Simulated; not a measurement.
## The antisite C_Si in SiC (F-43m) at charge −1

Aim: the structure, spin and electronic states of C_Si in SiC (F-43m) with charge −1. The model is a cell of 54 host atoms with 1 Si taken out and 1 C put in.

Method: plane-wave PAW DFT, r2SCAN; relaxation and single points of a defect supercell at fixed charge in a uniform background.

### Step 1. Set-up

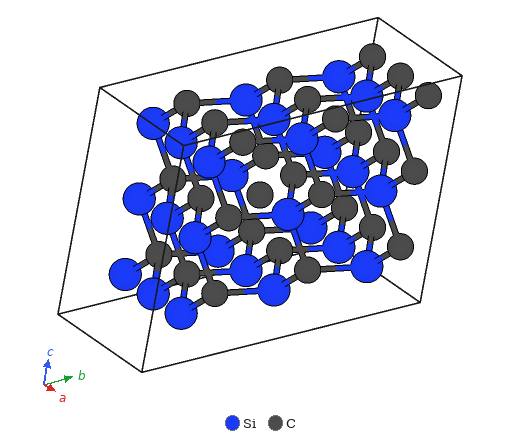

Start, viewed slightly off an axis; silicon blue, carbon dark grey.

The cell holds 54 atoms: 26 Si and 28 C. Its edges and angles: a = 9.242 Å, b = 9.242 Å, c = 9.242 Å, α = 60.0°, β = 60.0°, γ = 60.0°. It derives from SiC (space group F-43m). Nearest the centre at fractional (0.333, 0.667, 0.667): C35 at 0.00 Å, C30 at 1.89 Å, C34 at 1.89 Å, C36 at 1.89 Å, C18 at 1.89 Å, Si25 at 3.08 Å, Si23 at 3.08 Å, Si13 at 3.08 Å. The cell carries charge −1.

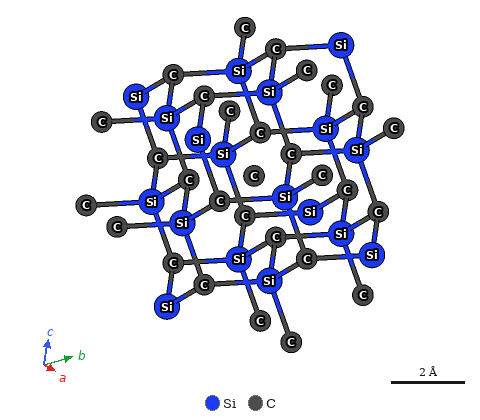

The atoms within 5 Å of the centre.

Screening for the image-charge correction: ε∞ = 7.06, ε0 = 10.43, computed on the host (DFPT, PBEsol, on the r2SCAN cell), and a cell off the functional's own equilibrium shifts the ionic part.

The cell's shortest repeat is 9.2 Å.

The total moment is held at 1 μB.

### Step 2. Relaxation, r2SCAN

Random displacements of about 0.05 Å break the site symmetry at the start, so that the relaxation can reach a distorted minimum if there is one. Forces are taken on a 2×2×2 shifted mesh. The cell holds 1 electron more than the neutral one, with a uniform background that keeps it neutral on the whole. The electron count is odd, so at least one spin is unpaired; this run locks the moment at 1 μB.

Contents of qm1_M1.relax/input.yaml:

```yaml
crystal:
  lattice:
    - [0.0, 6.53488873, 6.53488873]
    - [6.53488873, 0.0, 6.53488873]
    - [6.53488873, 6.53488873, 0.0]
  atoms:
    - { symbol: Si, position: [0.0, 0.0, 0.0] }
    - { symbol: C, position: [0.08333333, 0.08333333, 0.08333333] }
    - { symbol: Si, position: [0.0, 0.0, 0.33333333] }
    - { symbol: C, position: [0.08333333, 0.08333333, 0.41666667] }
    - { symbol: Si, position: [0.0, 0.0, 0.66666667] }
    - { symbol: C, position: [0.08333333, 0.08333333, 0.75] }
    - { symbol: Si, position: [0.0, 0.33333333, 0.0] }
    - { symbol: C, position: [0.08333333, 0.41666667, 0.08333333] }
    - { symbol: Si, position: [0.0, 0.33333333, 0.33333333] }
    - { symbol: C, position: [0.08333333, 0.41666667, 0.41666667] }
    - { symbol: Si, position: [0.0, 0.33333333, 0.66666667] }
    - { symbol: C, position: [0.08333333, 0.41666667, 0.75] }
    - { symbol: Si, position: [0.0, 0.66666667, 0.0] }
    - { symbol: C, position: [0.08333333, 0.75, 0.08333333] }
    - { symbol: Si, position: [0.0, 0.66666667, 0.33333333] }
    - { symbol: C, position: [0.08333333, 0.75, 0.41666667] }
    - { symbol: Si, position: [0.0, 0.66666667, 0.66666667] }
    - { symbol: C, position: [0.08333333, 0.75, 0.75] }
    - { symbol: Si, position: [0.33333333, 0.0, 0.0] }
    - { symbol: C, position: [0.41666667, 0.08333333, 0.08333333] }
    - { symbol: Si, position: [0.33333333, 0.0, 0.33333333] }
    - { symbol: C, position: [0.41666667, 0.08333333, 0.41666667] }
    - { symbol: Si, position: [0.33333333, 0.0, 0.66666667] }
    - { symbol: C, position: [0.41666667, 0.08333333, 0.75] }
    - { symbol: Si, position: [0.33333333, 0.33333333, 0.0] }
    - { symbol: C, position: [0.41666667, 0.41666667, 0.08333333] }
    - { symbol: Si, position: [0.33333333, 0.33333333, 0.33333333] }
    - { symbol: C, position: [0.41666667, 0.41666667, 0.41666667] }
    - { symbol: Si, position: [0.33333333, 0.33333333, 0.66666667] }
    - { symbol: C, position: [0.41666667, 0.41666667, 0.75] }
    - { symbol: Si, position: [0.33333333, 0.66666667, 0.0] }
    - { symbol: C, position: [0.41666667, 0.75, 0.08333333] }
    - { symbol: Si, position: [0.33333333, 0.66666667, 0.33333333] }
    - { symbol: C, position: [0.41666667, 0.75, 0.41666667] }
    - { symbol: C, position: [0.33333333, 0.66666667, 0.66666667] }
    - { symbol: C, position: [0.41666667, 0.75, 0.75] }
    - { symbol: Si, position: [0.66666667, 0.0, 0.0] }
    - { symbol: C, position: [0.75, 0.08333333, 0.08333333] }
    - { symbol: Si, position: [0.66666667, 0.0, 0.33333333] }
    - { symbol: C, position: [0.75, 0.08333333, 0.41666667] }
    - { symbol: Si, position: [0.66666667, 0.0, 0.66666667] }
    - { symbol: C, position: [0.75, 0.08333333, 0.75] }
    - { symbol: Si, position: [0.66666667, 0.33333333, 0.0] }
    - { symbol: C, position: [0.75, 0.41666667, 0.08333333] }
    - { symbol: Si, position: [0.66666667, 0.33333333, 0.33333333] }
    - { symbol: C, position: [0.75, 0.41666667, 0.41666667] }
    - { symbol: Si, position: [0.66666667, 0.33333333, 0.66666667] }
    - { symbol: C, position: [0.75, 0.41666667, 0.75] }
    - { symbol: Si, position: [0.66666667, 0.66666667, 0.0] }
    - { symbol: C, position: [0.75, 0.75, 0.08333333] }
    - { symbol: Si, position: [0.66666667, 0.66666667, 0.33333333] }
    - { symbol: C, position: [0.75, 0.75, 0.41666667] }
    - { symbol: Si, position: [0.66666667, 0.66666667, 0.66666667] }
    - { symbol: C, position: [0.75, 0.75, 0.75] }
  host:
    repeats: [3, 3, 3]
    atoms:
      - { symbol: Si, position: [0.0, 0.0, 0.0] }
      - { symbol: C, position: [0.25, 0.25, 0.25] }
total_charge: -1
basis:
  ecutwfc: 500
  xc_grid: 2
hamiltonian:
  xc: r2scan
  pseudopotentials: { kind: paw, paw: { folder: soft_1 } }
kpoints:
  mp_grid: { grid: [2, 2, 2], shift: [0.5, 0.5, 0.5] }
magnetization:
  spin_polarized: true
  initial_magnetization: 1
  spin_locking: { lock_magnetization: hard }
scf:
  occupations: { method: fixed }
  max_iter: 80
output:
  forces: true
  charged_corrections:
    epsilon: 7.06
    static_epsilon: 10.43
    defect_position: [0.333333, 0.666667, 0.666667]
relax:
  f_tol: 0.02
  max_steps: 80
  random_displacement: { amplitude: 0.05, seed: 1925 }
checkpoint:
  write: "../qm1_M1.relax.run"
  compress: false
  write_wavefunctions: true
  write_every: 100000
```

The run is started by

```
> dft run input.yaml --threads 4 --pin off --max-ram 7536MiB --backend cpu --events-out ev --progress --plain --runs-dir out
```

Numbers of over 12 decimals in the logs are rounded to 6 here.

Output:

```text
[... repeated set-up lines and file paths are left out, and long positions are rounded to six places ...]
Warning: This run holds its total moment fixed (magnetization.spin_locking.lock_magnetization: hard) and mixes its density by anderson or broyden (scf.mixing.algorithm, typed or taken by auto). [...]
Engine: dft, x86_64-unknown-linux-gnu
Pseudopotentials: kind: paw
Pseudopotential: Si, paw, valence charge 4, recommended cutoff 500 eV (meta_gga), soft_1/Si.paw
Pseudopotential: C, paw, valence charge 4, recommended cutoff 500 eV (meta_gga), soft_1/C.paw
Functional definition: r2SCAN
  parameter k0 = 0.174
  parameter k1 = 0.065
  parameter a1 = 4.9479
  exchange = r2scan_x(k0 = k0, k1 = k1, a1 = a1)
  correlation = r2scan_c
Crystal: 54 atoms, lattice volume = 558.142 Å³
Basis set: ecut = 500 eV, 14163 PW (Γ), exchange–correlation on 144×144×144 points (8 copies of the dense FFT grid, shifted against one another)
Bands: 163, of which v1, the nominal top of the filled ones, is band 109 counted from 1 (108 counted from 0)
Symmetry: 1 space group operations
k-points: 4 of 8 (time reversal used)
Non-local potential: Si, projectors of the file, l = 0: 2, l = 1: 2, l = 2: 1
Non-local potential: C, projectors of the file, l = 0: 2, l = 1: 2, l = 2: 1
PAW form: soft (Blöchl's): semilocal exchange-correlation on the pseudo side does not see the compensation charge
PAW frozen core: Si, regenerated for the run's functional (the file was generated under x = pbe(κ = 0.804, μ = 0.219515), c = pbe(β = 0.066725))
PAW frozen core: C, regenerated for the run's functional (the file was generated under x = pbe(κ = 0.804, μ = 0.219515), c = pbe(β = 0.066725))
PAW one-centre angular grid: Si, 302 points (default); XC on 160 Gauss nodes
PAW one-centre angular grid: C, 302 points (default); XC on 219 of its mesh's 2255 points in the sphere
Initial density: superposition of atomic densities (chi_scale 0.1, normalization cell)
Starting moments: Σ|m| = 1 μB on 54 of 54 sites
Initial wavefunctions: pseudopotential atomic-orbital guess
Functional: x = r2scan, c = r2scan; τ floored in thin density (d = 2e-4 eV/Å³)
SCF iter   1: F=—  HF=-23693.881922 eV  |F-HF|=—  |Δ(HF+E_count)|=         —  Δρ=7.07e-2 (↑6.95e-2 ↓7.07e-2)  dr2=1.35e2  dr2_τ=3.61e0  dr2_m=4.59e-3  M=1.000 μB ∫|m|=1.000 μB  β_m=1.20  ethr=3.10e-3  ⟨swp⟩=5.0  Hψ=4568  notcnv=0  defer=408
preconditioner: auto → Resta (q_TF=auto, 2.331 Å⁻¹)  ε∞=3.9  [insulator: Δε(μ)=0.294 eV  Ē_g=13.569 eV  n_scr=112 (ndim 8)  ℏωp=23.2 eV  f_vac=0.000  ε∞_Penn≈3.9]
spin=Collinear: Resta preconditioning applied to the charge; magnetization (m = ρ↑ − ρ↓) channel mixes plain (no charge-response kernel on spin).
SCF iter   2: F=—  HF=-23667.831783 eV  |F-HF|=—  |Δ(HF+E_count)|=    2.61e1  Δρ=4.10e-2 (↑4.09e-2 ↓4.10e-2)  dr2=4.40e1  dr2_τ=1.86e-1  dr2_m=1.03e-4  M=1.000 μB ∫|m|=1.014 μB  β_m=1.20  ethr=3.10e-3  ⟨swp⟩=3.0  Hψ=2297  notcnv=0  defer=414  κ⁻¹=1.0e0(r=1)
SCF iter   3: F=—  HF=-23659.766306 eV  |F-HF|=—  |Δ(HF+E_count)|=    8.07e0  Δρ=1.60e-2 (↑1.60e-2 ↓1.60e-2)  dr2=4.05e0  dr2_τ=1.77e-2  dr2_m=8.12e-5  M=1.000 μB ∫|m|=1.041 μB  β_m=1.20  ethr=3.10e-3  ⟨swp⟩=3.0  Hψ=2071  notcnv=0  defer=413  κ⁻¹=6.3e-2(r=2)
SCF iter   4: F=—  HF=-23660.088704 eV  |F-HF|=—  |Δ(HF+E_count)|=   3.22e-1  Δρ=1.03e-2 (↑1.03e-2 ↓1.03e-2)  dr2=1.35e0  dr2_τ=7.44e-3  dr2_m=4.48e-5  M=1.000 μB ∫|m|=1.037 μB  β_m=1.20  ethr=1.87e-3  ⟨swp⟩=2.9  Hψ=1830  notcnv=0  defer=419  κ⁻¹=5.0e-3(r=3)
SCF iter   5: F=—  HF=-23660.300736 eV  |F-HF|=—  |Δ(HF+E_count)|=   2.12e-1  Δρ=2.17e-3 (↑2.16e-3 ↓2.17e-3)  dr2=8.28e-2  dr2_τ=8.07e-4  dr2_m=5.02e-5  M=1.000 μB ∫|m|=1.029 μB  β_m=1.20  ethr=6.21e-4  ⟨swp⟩=3.0  Hψ=1701  notcnv=0  defer=418  κ⁻¹=3.3e-4(r=4)
SCF iter   6: F=—  HF=-23660.310357 eV  |F-HF|=—  |Δ(HF+E_count)|=   9.62e-3  Δρ=6.46e-4 (↑6.11e-4 ↓6.46e-4)  dr2=6.49e-3  dr2_τ=5.54e-5  dr2_m=2.60e-5  M=1.000 μB ∫|m|=1.033 μB  β_m=1.20  ethr=3.82e-5  ⟨swp⟩=2.2  Hψ=1584  notcnv=0  defer=420  κ⁻¹=3.9e-5(r=5)
SCF iter   7: F=—  HF=-23660.310969 eV  |F-HF|=—  |Δ(HF+E_count)|=   6.13e-4  Δρ=4.80e-4 (↑4.80e-4 ↓4.73e-4)  dr2=2.66e-3  dr2_τ=2.11e-5  dr2_m=1.42e-6  M=1.000 μB ∫|m|=1.031 μB  β_m=1.20  ethr=2.99e-6  ⟨swp⟩=3.0  Hψ=2183  notcnv=0  defer=420  κ⁻¹=7.8e-6(r=6)
SCF iter   8: F=—  HF=-23660.311893 eV  |F-HF|=—  |Δ(HF+E_count)|=   9.24e-4  Δρ=1.13e-4 (↑9.69e-5 ↓1.13e-4)  dr2=1.74e-4  dr2_τ=1.40e-6  dr2_m=3.30e-6  M=1.000 μB ∫|m|=1.031 μB  β_m=1.20  ethr=1.23e-6  ⟨swp⟩=2.0  Hψ=1588  notcnv=0  defer=420  κ⁻¹=1.1e-6(r=7)
SCF iter   9: F=—  HF=-23660.311979 eV  |F-HF|=—  |Δ(HF+E_count)|=   8.60e-5  Δρ=4.62e-5 (↑4.38e-5 ↓4.62e-5)  dr2=4.11e-5  dr2_τ=2.69e-7  dr2_m=2.51e-7  M=1.000 μB ∫|m|=1.031 μB  β_m=1.20  ethr=8.03e-8  ⟨swp⟩=3.0  Hψ=1843  notcnv=0  defer=420  κ⁻¹=3.1e-7(r=8)
SCF iter  10: F=—  HF=-23660.311982 eV  |F-HF|=—  |Δ(HF+E_count)|=   3.17e-6  Δρ=1.71e-5 (↑1.71e-5 ↓1.70e-5)  dr2=4.31e-6  dr2_τ=2.46e-8  dr2_m=1.24e-7  M=1.000 μB ∫|m|=1.031 μB  β_m=1.20  ethr=4.61e-9  ⟨swp⟩=4.0  Hψ=3724  notcnv=0  κ⁻¹=1.3e-7(r=8)
SCF iter  11: F=-23660.311981 eV  HF=-23660.311982 eV  |F-HF|=2.96e-7  |Δ(HF+E_count)|=   4.00e-7  Δρ=9.94e-6 (↑9.78e-6 ↓9.94e-6)  dr2=1.52e-6  dr2_τ=9.25e-9  dr2_m=1.27e-8  M=1.000 μB ∫|m|=1.031 μB  ethr=1.98e-9  ⟨swp⟩=3.0  Hψ=2832  notcnv=0
SCF 1 converged in 11 iterations: F = -23660.311981 eV  dr2 = 1.52e-6
  greatest PAW one-centre occupation: 0.667 electrons in one spin orbital (limit 2), on the C atom at site 9 (counted from 0), in its partial waves of l = 0
relax step   1: F+E_penalty+E_count = -23660.31198136 eV  Δ(F+E_penalty+E_count) = +0.000e0 eV  max|allowed force component| = 2.410e0 eV/Å  Δτ_max = 0.0000 Å  (11 SCF iters, dr2 threshold 1.00e-5 eV, accepted)
[... the SCF cycles and remarks between the steps are left out from here to the last step ...]
relax step   2: F+E_penalty+E_count = -23662.18509769 eV  Δ(F+E_penalty+E_count) = -1.873e0 eV  max|allowed force component| = 1.374e0 eV/Å  Δτ_max = 0.1374 Å  (7 SCF iters, dr2 threshold 1.00e-4 eV, accepted)
relax step   3: F+E_penalty+E_count = -23662.84638895 eV  Δ(F+E_penalty+E_count) = -6.613e-1 eV  max|allowed force component| = 1.010e-1 eV/Å  Δτ_max = 0.1013 Å  (7 SCF iters, dr2 threshold 1.00e-4 eV, accepted)
relax step   4: F+E_penalty+E_count = -23662.85026351 eV  Δ(F+E_penalty+E_count) = -3.875e-3 eV  max|allowed force component| = 2.176e-2 eV/Å  Δτ_max = 0.0092 Å  (8 SCF iters, dr2 threshold 6.38e-7 eV, accepted)
SCF iter   1: F=—  HF=-23662.850566 eV  |F-HF|=—  |Δ(HF+E_count)|=         —  Δρ=5.53e-5 (↑5.36e-5 ↓5.53e-5)  dr2=1.14e-4  dr2_τ=1.74e-5  dr2_m=5.72e-8  M=1.000 μB ∫|m|=1.029 μB  β_m=1.20  ethr=6.28e-7  ⟨swp⟩=4.1  Hψ=2636  notcnv=0  defer=419
SCF iter   2: F=—  HF=-23662.850561 eV  |F-HF|=—  |Δ(HF+E_count)|=   5.38e-6  Δρ=3.76e-5 (↑3.74e-5 ↓3.76e-5)  dr2=4.61e-5  dr2_τ=5.69e-8  dr2_m=4.40e-9  M=1.000 μB ∫|m|=1.029 μB  β_m=1.20  ethr=5.23e-8  ⟨swp⟩=1.5  Hψ=1372  notcnv=0  defer=401  κ⁻¹=1.0e0(r=1)
SCF iter   3: F=—  HF=-23662.850327 eV  |F-HF|=—  |Δ(HF+E_count)|=   2.33e-4  Δρ=1.87e-5 (↑1.87e-5 ↓1.87e-5)  dr2=9.36e-6  dr2_τ=1.96e-8  dr2_m=5.17e-10  M=1.000 μB ∫|m|=1.029 μB  β_m=1.20  ethr=2.12e-8  ⟨swp⟩=2.0  Hψ=1530  notcnv=0  defer=384  κ⁻¹=1.6e-1(r=2)
SCF iter   4: F=—  HF=-23662.850326 eV  |F-HF|=—  |Δ(HF+E_count)|=   1.34e-6  Δρ=7.19e-6 (↑7.16e-6 ↓7.19e-6)  dr2=1.35e-6  dr2_τ=3.08e-9  dr2_m=2.52e-10  M=1.000 μB ∫|m|=1.029 μB  β_m=1.20  ethr=4.31e-9  ⟨swp⟩=2.0  Hψ=1572  notcnv=0  defer=384  κ⁻¹=5.3e-3(r=3)
SCF iter   5: F=—  HF=-23662.850326 eV  |F-HF|=—  |Δ(HF+E_count)|=   2.13e-8  Δρ=2.53e-6 (↑2.52e-6 ↓2.53e-6)  dr2=1.31e-7  dr2_τ=1.36e-9  dr2_m=2.20e-10  M=1.000 μB ∫|m|=1.029 μB  β_m=1.20  ethr=6.20e-10  ⟨swp⟩=2.0  Hψ=1786  notcnv=0  defer=384  κ⁻¹=1.2e-3(r=4)
SCF iter   6: F=-23662.850326 eV  HF=-23662.850326 eV  |F-HF|=1.78e-10  |Δ(HF+E_count)|=   2.01e-8  Δρ=1.59e-6 (↑1.59e-6 ↓1.58e-6)  dr2=5.11e-8  dr2_τ=1.77e-10  dr2_m=2.56e-11  M=1.000 μB ∫|m|=1.029 μB  ethr=4.61e-11  ⟨swp⟩=3.5  Hψ=3037  notcnv=0
SCF 5 converged in 6 iterations: F = -23662.850326 eV  dr2 = 5.11e-8
relax step   5: F+E_penalty+E_count = -23662.85032577 eV  Δ(F+E_penalty+E_count) = -6.226e-5 eV  max|allowed force component| = 1.427e-2 eV/Å  Δτ_max = 0.0016 Å  (6 SCF iters, accepted)
NSCF: frozen V_eff on 4 k-points
the band table was solved once a step of the walk had ended and its energy, with any forces and stress, was formed, with the checks that follow a solve (7549 applications of the Hamiltonian). They found nothing against the state; [...]
iter 1 solved again at ethr=2.37e-11 eV; its pass at ethr=3.10e-3 eV (dr2=5.14e-8 eV) is discarded
SCF iter   1: F=—  HF=-23662.850326 eV  |F-HF|=—  |Δ(HF+E_count)|=         —  Δρ=1.59e-6 (↑1.59e-6 ↓1.58e-6)  dr2=5.13e-8  dr2_τ=1.76e-10  dr2_m=2.50e-11  M=1.000 μB ∫|m|=1.029 μB  β_m=1.20  ethr=2.37e-11  ⟨swp⟩=1.0  Hψ=3640  notcnv=0
SCF iter   2: F=-23662.850326 eV  HF=-23662.850326 eV  |F-HF|=2.98e-9  |Δ(HF+E_count)|=   2.64e-9  Δρ=1.16e-6 (↑1.16e-6 ↓1.16e-6)  dr2=2.73e-8  dr2_τ=9.32e-11  dr2_m=2.34e-12  M=1.000 μB ∫|m|=1.029 μB  ethr=2.36e-11  ⟨swp⟩=3.0  Hψ=2421  notcnv=0
SCF 6 converged in 2 iterations: F = -23662.850326 eV  dr2 = 2.73e-8
NSCF: frozen V_eff on 4 k-points
the band table was solved once a step of the walk had ended and its energy, with any forces and stress, was formed, with the checks that follow a solve (4841 applications of the Hamiltonian). They found nothing against the state; [...]
SCF converged after 2 iterations
Stability not checked: this state was not tested for a lower state beside it, because the mixer in use, unlike msr1, does not test its closes by its own steps (another_mixer; see scf.mixing.algorithm and scf.lower_state_search)
Magnetization: 1.0000 μB (109.0000 up, 108.0000 down)
Absolute magnetization: 1.0332 μB (∫|ρ↑−ρ↓|, with the PAW one-centre terms)
Spin contamination: 0.0008 ħ² per cell (⟨S²⟩ above its minimum at these occupations)
Per-site moments (μB) at R_I (Å): [(0.00441327, 0.777716), (0.00173792, 0.777857), (0.00449626, 0.777857), [... 51 left out ...]
Free energy (F): -23662.850326 eV
Harris-Foulkes:  -23662.850326 eV  (|F-HF|=2.98e-9)
Internal energy: -23662.850326 eV  (E = F + TS)
E sigma→0 (E₀):  -23662.850326 eV
Fermi energy:    11.706995 (↑ 11.931756, ↓ 9.167872) eV
--- Per-component energies (eV) ---
  E_band       = 659.675245
  E_kinetic    = 3641.971319
  E_local      = -2654.739499  (includes V_loc(G=0)·N_el)
  E_nonlocal   = 1188.812082
  E_hartree    = 892.119319
  E_xc         = -2731.803889
  E_vxc        = -3193.381211  (∫ρ·V_xc dr)
  E_paw        = -16319.056486  (= ΣΔE_a)
  E_vpaw       = -256.982177  (= ΣTr[D̂ρ^β])
  E_aug_tail   = 0.000386  (compensation charges beyond the density's cutoff)
  E_vtau       = 149.755771  (kinetic-family band-sum trace: ∫τ·v_τ [+ j·A + Jᵃ·Aᵃ] dr)
  E_ewald      = -7677.472629
  E_core_change = -2.680929  (= ΣΔE_core)
  E_smearing   = -0.000000  (= −TS)
  E_closure    = 0.000000  (closes the sum)
  E_deformation_potential = -17.847108  (in the stress; not in F)
  Σ components = -23662.850326   (vs F -23662.850326, Δ=0.00e0)
--- Forces (eV/Å), atoms counted from 1 ---
  atom   1  Si    -0.00050190     0.00158971    -0.00126794
  atom   2  C     -0.00129553     0.00141292     0.00260685
  [... 2 atoms left out ...]
  atom   5  Si     0.00054365    -0.00229640     0.00775817
  [... 7 atoms left out ...]
  atom  13  Si     0.00485036     0.00892761    -0.00166061
  [... 4 atoms left out ...]
  atom  18  C      0.00414085     0.00178310     0.00309474
  [... 4 atoms left out ...]
  atom  23  Si    -0.00067236    -0.01245146     0.00035904
  [... 6 atoms left out ...]
  atom  30  C      0.00169937     0.00683085     0.00041429
  atom  31  Si     0.00265300     0.00015219    -0.01345111
  [... 2 atoms left out ...]
  atom  34  C     -0.00424984     0.00225204     0.00973695
  atom  35  C     -0.00818128    -0.00528889    -0.00524682
  atom  36  C     -0.00367786     0.00424860     0.00689293
  [... 16 atoms left out ...]
  atom  53  Si    -0.00550106    -0.00419539    -0.00242820
  [... 1 atom left out ...]
  max |Σ_I F_I| component: 1.67e-3 eV/Å
--- Charged-cell corrections in eV (Makov–Payne, q = -1.000 e, ε = 10.430) ---
  F (periodic)     = -23662.850326  (uncorrected; the corrections below are reported, never added to it)
  E_corr1          = +0.242156  (monopole, q²α_M/2εL)
  F Makov-Payne    = -23662.608170  (F + E_corr1; no measured alignment; for a localised charge, not one spread in a band: unchecked)
  no potential alignment in this run, which stands beside a crystal: run the host's input off dft write-host-input, and read the two finished runs by dft place-levels (neither reads a slab, a wire or a sheet, whose cell leaves a vacuum)
--- Band table (eV; the first three rows and the last of 8) ---
  k-point 0 ↑: bands = ["-6.9665", "-5.9907", "-5.4568", "-5.0299", [... 155 left out ...] "17.6942", "18.0266", "18.0269", "18.2209"]
  k-point 1 ↑: bands = ["-6.6710", "-6.2234", "-5.8453", "-5.5300", [... 155 left out ...] "17.7791", "17.7876", "17.8565", "17.9081"]
  [... further k-points left out ...]
--- Relaxed structure (5 steps of the walk, 5 accepted, 0 SCFs on fresh bases) ---
  F+E_penalty+E_count = -23662.85032577 eV   max|allowed force component| = 1.427e-2 eV/Å
  atoms:
    - { symbol: Si, position: [-0.000470, 5.048184808083343e-6, 0.000273] }
    - { symbol: C, position: [0.082942, 0.083337, 0.083611] }
    [... 2 atoms left out ...]
    - { symbol: Si, position: [0.004433, -0.002757, 0.666043] }
    [... 7 atoms left out ...]
    - { symbol: Si, position: [0.004435, 0.665760, -0.002490] }
    [... 4 atoms left out ...]
    - { symbol: C, position: [0.107391, 0.741951, 0.742240] }
    [... 4 atoms left out ...]
    - { symbol: Si, position: [0.331638, -0.002474, 0.665823] }
    [... 6 atoms left out ...]
    - { symbol: C, position: [0.408055, 0.441305, 0.742232] }
    - { symbol: Si, position: [0.331644, 0.665533, -0.002195] }
    [... 2 atoms left out ...]
    - { symbol: C, position: [0.408016, 0.741969, 0.441616] }
    - { symbol: C, position: [0.332778, 0.666722, 0.666998] }
    - { symbol: C, position: [0.407943, 0.741888, 0.742192] }
    [... 16 atoms left out ...]
    - { symbol: Si, position: [0.663657, 0.665508, 0.665810] }
    [... 1 atom left out ...]
```

Wall time 5.5 min (4 threads of Intel Xeon Platinum 8259CL at 2.50GHz (Skylake/Cascade Lake), shared host); peak memory 3.3 GiB; 21 min of CPU time.

[end of part 1 of 2]

[Logs are printed without paths, hosts, clocks, repeated set-up lines and the standing remarks that a program may print on its own settings, such as how far it seeks lower states.]

[Hosts, paths, dates, database ids (printed as entryN), source tags and the programs' standing remarks are cut or masked in the printed files.]

[A defect's name tells the site on which it was built; relaxed atoms can leave that site.]

[For some hosts the program warned that the k-mesh of the response run may be too coarse for force constants and the static dielectric constant; such warnings are not shown here.]
